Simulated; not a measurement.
**BHO+ (doublet): inputs that go wrong**

2 inputs are run for BHO+ (doublet) as typed; the log has to tell whether the result can be used and what must change.

Program: an electronic-structure code, Gaussian basis. Level of theory: the settings change from run to run. These are calculated values, not measurements.

9 further runs of the same task are left out: 2 that didn't finish, 7 set aside as unsound or not needed.

**1. The geometry**

The geometry is a PBE0/def2-TZVP stationary point (not a proven minimum) of the parent state, kept for this charge and spin.

3 atoms, charge 1, spin multiplicity 2.

Atoms are counted from 1 here; the program's logs count them from 0.

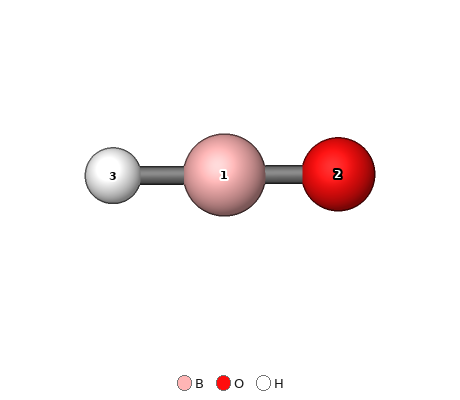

The geometry (boron pink, oxygen red, hydrogen white); atoms are numbered from 1 in the order of the file.

As a file:

```xyz
3
charge 1, multiplicity 2
B     0.0000    0.0000    0.0084
O     0.0000    0.0000   -1.1895
H     0.0000    0.0000    1.1811
```

**2. Try 1**

The input, in.yaml:

```yaml
crystal:
  periodic: [false, false, false]
  atoms:
    - {symbol: B, position_ang: [0.000000, 0.000000, 0.008418]}
    - {symbol: O, position_ang: [0.000000, 0.000000, -1.189543]}
    - {symbol: H, position_ang: [0.000000, 0.000000, 1.181125]}
basis:
  gaussian: {orbitals: "6-31++G**"}
total_charge: 1
magnetization: {spin_polarized: false, initial_magnetization: 1}
correlation: {active_space: {ras: {orbitals: [4, 1, 37], electrons: 6, max_holes: 2, max_particles: 2}, fixed_orbitals: true}}
output: {forces: true}
```

Command:

```bash
$ dft run in.yaml --threads 1 --pin off --events-out ev --progress --plain --max-ram 2393MiB
```

Standard output:

```text
Functional definition: HF
  name "HF"
  cite "Fock, Z. Phys. 61, 126 (1930) doi:10.1007/BF01340294"
  parent pbe
  exchange = exact_x
  correlation = 0
387 factors; integrals over basis functions are off by at most 1.4e-3 eV
mean field evaluation 1: about -2696.6911 eV, gradient 7.5e1 eV
mean field evaluation 2: about -2696.6984 eV, gradient 7.5e1 eV
mean field evaluation 4: about -2713.1151 eV, gradient 1.8e1 eV
mean field evaluation 8: about -2714.1238 eV, gradient 1.1e-1 eV
mean field evaluation 16: about -2710.4821 eV, gradient 6.0e0 eV
mean field evaluation 32: about -2712.2272 eV, gradient 9.4e-7 eV
mean field evaluation 64: about -2714.1238 eV, gradient 1.5e-1 eV
mean field -2714.12384355 eV, -99.7422115514 hartree, gradient 2.2e-6 eV, S^2 0.750000; 4 other end points of the search recorded, 0 dependent functions left out
reference -2714.12384355 eV, -99.7422115514 hartree; 7, 6 occupied and 37, 38 virtual orbitals, 387 factors
Error: 6 electrons in 42 orbitals form no window around the highest filled level of the reference
```

Wall time 0.3 s (1 thread of Arm Neoverse V2, shared host).

**Diagnosis.** The run stopped with an error. The electron count of the restricted space is wrong. Cure: count the correlated electrons again.

**3. Try 2**

The input, in.yaml:

```yaml
crystal:
  periodic: [false, false, false]
  atoms:
    - {symbol: B, position_ang: [0.000000, 0.000000, 0.008418]}
    - {symbol: O, position_ang: [0.000000, 0.000000, -1.189543]}
    - {symbol: H, position_ang: [0.000000, 0.000000, 1.181125]}
basis:
  gaussian: {orbitals: 6-31G}
total_charge: 1
correlation: {method: fic_mrcisd_q, electrons: outside_noble_gas, active_space: {window: {electrons: 3, orbitals: 3}}}
scf: {lower_state_search: off}
magnetization: {spin_polarized: true, initial_magnetization: 1}
```

Launched as before.

Standard output:

```text
Error: invalid value for `correlation.active_space`: it starts from restricted Hartree–Fock orbitals; set hamiltonian.xc: hf without magnetization.spin_polarized
```

It took 0.03 s on 1 thread of Arm Neoverse V2, shared host.

**Diagnosis.** The run was refused. An active space is asked on unrestricted orbitals. Cure: drop spin_polarized: true.

**4. Summary**

| try | level | ended | cause | time |
| --- | --- | --- | --- | --- |
| 1 | CISD/6-31++G** | stopped by an error | the electron count of the restricted space is wrong | 0.3 s |
| 2 | MRCISD+Q(3,3)/6-31G | refused | an active space is asked on unrestricted orbitals | 0.03 s |

1 stopped by an error, 1 refused.
